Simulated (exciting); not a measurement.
# X-ray absorption near the Na K edge of NaF, electron and core hole interacting

Villiaumite (NaF) (space group Fm3̄m, No. 225), a = 4.640 Å. The absorbing Na atom has six F at 2.32 Å as nearest neighbours. The all-electron program exciting solved the Bethe–Salpeter equation for the Na K edge on PBEsol bands, with 12 empty bands on 6 × 6 × 6 k-points and a Lorentzian half width of 0.45 eV. One curve leaves out the interaction between the excited electron and the core hole.

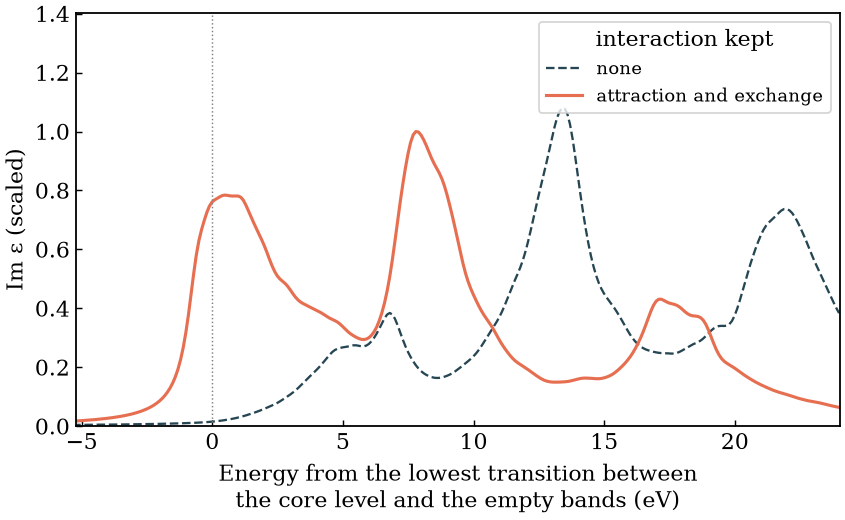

In the range drawn the curve without any interaction is highest at 13.4 eV, the one with the full interaction at 7.8 eV. Of the absorption drawn, the part below 3 eV rises from 2 to 29 %: the attraction between the electron and the hole moves weight down. The first bright line lies 0.8 eV below the plot's zero: there the electron is bound to the core hole, though the broadening merges the line with its neighbours. On 216 k-points such energies aren't converged. Absolute edge energies aren't given, since Kohn–Sham levels miss them by far.

Unless a measurement is named, the values are calculated.

Measured cost of this study's runs, whether or not they are used above (exciting, PBEsol, LAPW, NaF, 2 atoms), on shared hosts:

| run | k-mesh | empty bands | hardware | runs | wall time |
| --- | --- | --- | --- | --- | --- |
| SCF | 5×5×5 | – | 4 MPI ranks of Arm Neoverse V1 | 2 | 12 s each |
| core-level BSE | 6×6×6 | 12 | 4 MPI ranks of Arm Neoverse V1 | 1 | 9.3 min |
| independent-particle core spectrum, from stored matrix elements | 6×6×6 | 12 | 4 threads of Arm Neoverse V1 | 1 | 1.5 s |

Each time is that of one step. Some steps read the files of earlier runs, which need not all be listed here.
